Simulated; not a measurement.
## ZnSe: 6 runs along one coordinate

System: ZnSe (2 atoms in the cell).
Method: DFT LDA, scalar-relativistic, plane waves, PAW, PAW set soft_1, no spin polarisation.

The 6 runs differ only in the geometry, by an even scaling of the cell at fixed fractional positions. The structure derives from an entry of the Crystallography Open Database.

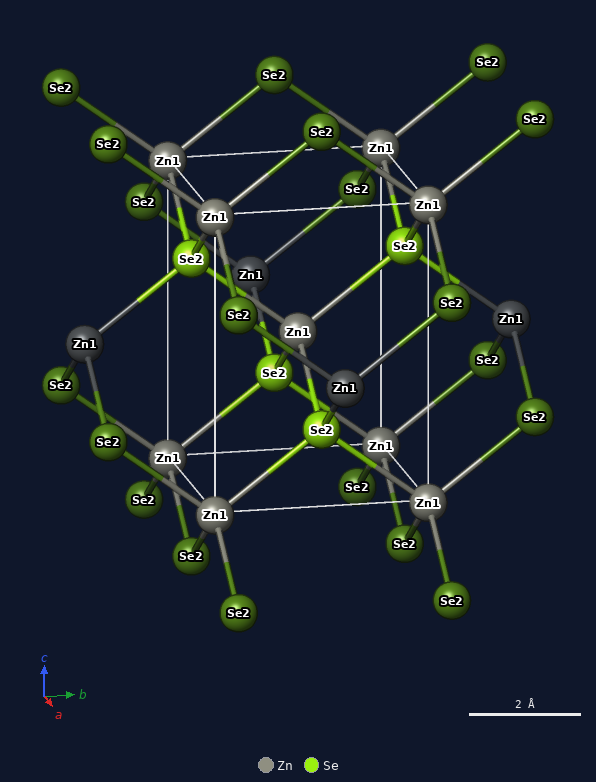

Figure 1. The structure of run 4 (ball-and-stick view of the cell 2 times as large as that of the calculation, set on its symmetry axes, seen slightly off an axis; neighbours outside the cell are drawn fainter; atoms are numbered from 1 in the order of the input).

### Input of run 4
```yaml
crystal:
  lattice:
    - [0.0, 2.8067136254, 2.8067136254]
    - [2.8067136254, 0.0, 2.8067136254]
    - [2.8067136254, 2.8067136254, 0.0]
  atoms:
    - { symbol: Zn, position: [0.0091068803, -0.0091068803, -0.0091068803] }
    - { symbol: Se, position: [0.7424604243, 0.7575395757, 0.7575395757] }
basis:
  ecutwfc: 520.0
kpoints:
  mp_grid: { grid: [8, 8, 8] }
hamiltonian:
  xc: lda
  pseudopotentials: { kind: paw, paw: { folder: soft_1 } }
scf:
  occupations: { method: gaussian, width: 0.05 }
output:
  forces: true
  stress: true
  eigenvalues: true
```

Command:
```bash
dft run input.yaml --threads 1 --pin off --max-ram 2048MiB --backend cpu --events-out ev --progress --plain --runs-dir out
```

Lattice vectors (Å) and fractional positions of run 4:
```
   0.000000    2.806714    2.806714
   2.806714    0.000000    2.806714
   2.806714    2.806714    0.000000
Zn  0.009107 -0.009107 -0.009107
Se  0.742460  0.757540  0.757540
```

Run 3 differs from it as follows:
```diff
-    - [0.0, 2.8067136254, 2.8067136254]
-    - [2.8067136254, 0.0, 2.8067136254]
-    - [2.8067136254, 2.8067136254, 0.0]
+    - [0.0, 2.7836096652, 2.7836096652]
+    - [2.7836096652, 0.0, 2.7836096652]
+    - [2.7836096652, 2.7836096652, 0.0]
```

### Results, with one run withheld

```tsv
run	volume per atom (Å³)	free energy per atom, from the lowest run given (meV)	pressure (GPa)	gap on the mesh (eV)
1	19.991	30.67	6.81	1.49
2	20.506	12.78	4.38	1.38
3	21.569	?	?	?
4	22.110	0.00	−1.43	1.06
5	22.667	7.67	−2.95	0.96
6	23.227	20.32	−4.27	0.86
```

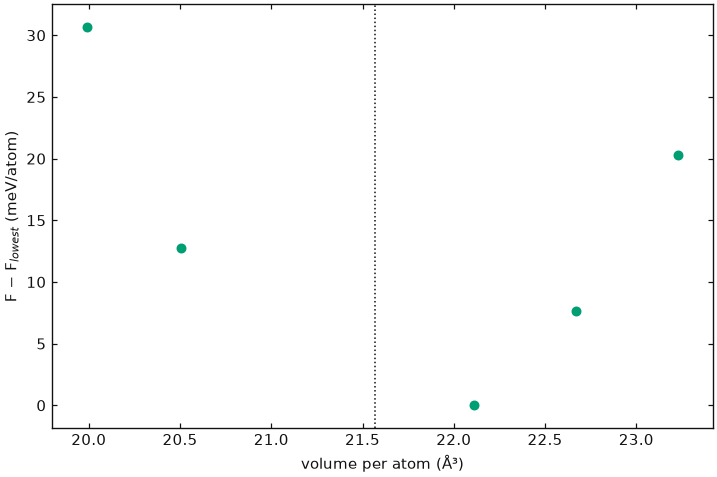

Figure 2. Free energy per atom of the runs given; the dotted line marks run 3.

What should run 3 give?

A cubic polynomial in V^(−2/3) (the Birch–Murnaghan form), fitted to the 5 runs given, misses them by at most 0.01 meV per atom. With x = V^(−2/3) − 0.12878 Å⁻², it reads F = −2.0806 + 60.957 x + 6.534e+05 x² + 1.4018e+06 x³ (meV per atom). At run 3 it gives −2.01 meV per atom, and the run itself gives −2.02. The slope of the fit gives a pressure −dF/dV of 0.27 GPa there, and the run prints 0.27 GPa. The fit has its minimum at 21.650 Å³ per atom, where V d²F/dV² gives 71.2 GPa. Cell shape and fractional positions are held, so this is the stiffness under even scaling; the relaxed bulk modulus wasn't computed. The gap on the mesh goes, without turning, from 1.49 eV in run 1 to 0.86 eV in run 6; run 3 has 1.16 eV. These are gaps of this functional on this mesh, which can miss the band edges; they aren't the measured gap.

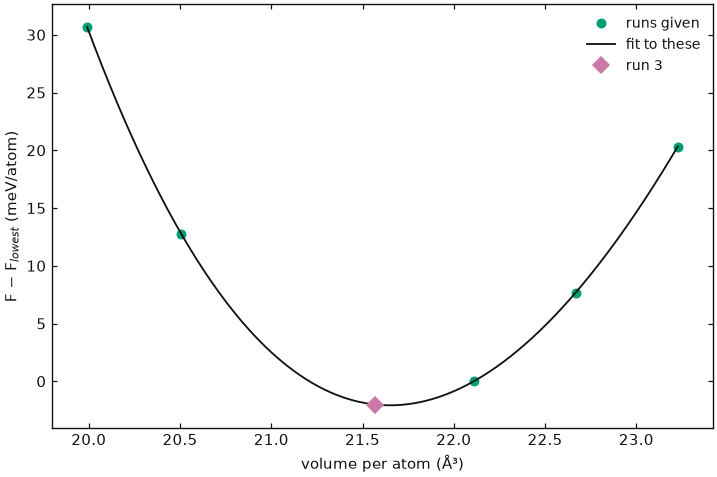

Figure 3. The fit and the withheld run.

### Output, shortened to warnings, some set-up lines, iterations and results (run 3)
```
Warning: [file] the record states the generating functional pbe (its physics header spells it `PBE`), which answers neither for hamiltonian.xc's functional nor for the lda family's — results may be inconsistent (PPs are generated against a specific XC)
Warning: [file] the record states the generating functional pbe (its physics header spells it `PBE`), which answers neither for hamiltonian.xc's functional nor for the lda family's — results may be inconsistent (PPs are generated against a specific XC)
Basis set: ecut = 520 eV, 1211 PW (Γ)
Symmetry: 4 space group operations
k-points: 95 of 512 (time reversal used)
Initial density: superposition of atomic densities (chi_scale 0.1, normalization cell, long waves kept (reshape's long-wave potential 0.00 eV rms))
[...]
SCF iter   1: F=—  HF=-8631.180633 eV  |F-HF|=—  |Δ(HF+E_count)|=         —  Δρ=6.01e-2  dr2=9.86e-1  ethr=3.10e-3  ⟨swp⟩=6.0  Hψ=9636  notcnv=0
SCF iter   2: F=—  HF=-8630.926862 eV  |F-HF|=—  |Δ(HF+E_count)|=   2.54e-1  Δρ=2.59e-2  dr2=1.80e-1  ethr=3.10e-3  ⟨swp⟩=3.0  Hψ=3937  notcnv=0
SCF iter   3: F=—  HF=-8630.843627 eV  |F-HF|=—  |Δ(HF+E_count)|=   8.32e-2  Δρ=1.18e-2  dr2=3.16e-2  ethr=6.42e-4  ⟨swp⟩=2.1  Hψ=3584  notcnv=0
SCF iter   4: F=—  HF=-8630.835727 eV  |F-HF|=—  |Δ(HF+E_count)|=   7.90e-3  Δρ=2.93e-3  dr2=1.99e-3  ethr=1.13e-4  ⟨swp⟩=2.0  Hψ=3554  notcnv=0
SCF iter   5: F=—  HF=-8630.836240 eV  |F-HF|=—  |Δ(HF+E_count)|=   5.13e-4  Δρ=1.00e-3  dr2=3.62e-4  ethr=7.10e-6  ⟨swp⟩=2.0  Hψ=2998  notcnv=0
SCF iter   6: F=—  HF=-8630.836261 eV  |F-HF|=—  |Δ(HF+E_count)|=   2.14e-5  Δρ=7.74e-5  dr2=1.44e-6  ethr=1.29e-6  ⟨swp⟩=2.0  Hψ=3039  notcnv=0
SCF iter   7: F=—  HF=-8630.836260 eV  |F-HF|=—  |Δ(HF+E_count)|=   1.21e-6  Δρ=2.90e-5  dr2=3.39e-7  ethr=3.57e-10  ⟨swp⟩=7.2  Hψ=10097  notcnv=0
SCF iter   8: F=-8630.836260 eV  HF=-8630.836260 eV  |F-HF|=2.07e-8  |Δ(HF+E_count)|=   1.83e-7  Δρ=1.07e-5  dr2=2.55e-8  ethr=3.57e-10  ⟨swp⟩=6.0  Hψ=8163  notcnv=0
SCF 1 converged in 8 iterations: F = -8630.836260 eV  dr2 = 2.55e-8
SCF converged after 8 iterations
Free energy (F): -8630.836260 eV
Harris-Foulkes:  -8630.836260 eV  (|F-HF|=2.07e-8)
Internal energy: -8630.836260 eV  (E = F + TS)
E sigma→0 (E₀):  -8630.836260 eV
Fermi energy:    7.629594 eV
--- Per-component energies (eV) ---
  E_band       = -384.758271
  E_kinetic    = 260.636097
  E_local      = -4771.022665  (includes V_loc(G=0)·N_el)
  E_nonlocal   = 472.254675
  E_hartree    = 2206.967822
  E_xc         = -163.138320
  E_vxc        = -143.016530  (∫ρ·V_xc dr)
  E_paw        = -3871.454277  (= ΣΔE_a)
  E_vpaw       = -617.551276  (= ΣTr[D̂ρ^β])
  E_aug_tail   = 0.000088  (compensation charges beyond the density's cutoff)
  E_ewald      = -2768.854183
  E_core_change = 3.774503  (= ΣΔE_core)
  E_smearing   = -0.000000  (= −TS)
  E_closure    = 0.000000  (closes the sum)
  Σ components = -8630.836260   (vs F -8630.836260, Δ=0.00e0)
--- Forces (eV/Å), atoms counted from 1 ---
  atom   1  Zn     0.57596706     0.00000000     0.00000000
  atom   2  Se    -0.57597800    -0.00000000     0.00000000
  max |Σ_I F_I| component: 1.09e-5 eV/Å
--- Stress (GPa, compression-positive) ---
        0.085684       0.000000      -0.000000
        0.000000       0.364416       2.180756
       -0.000000       2.180756       0.364416
  P = ⅓ Tr σ = 0.2715 GPa (2.715 kbar)
```

The program warns: the PAW datasets were made with another functional.

Run times: 6 timed runs behind this (LDA single point; inputs of 2 atoms) took 20 to 26 s of wall time each (median 21 s), on one thread of Arm Neoverse N1. The hosts were shared, so the times are rough. The program was a development build.
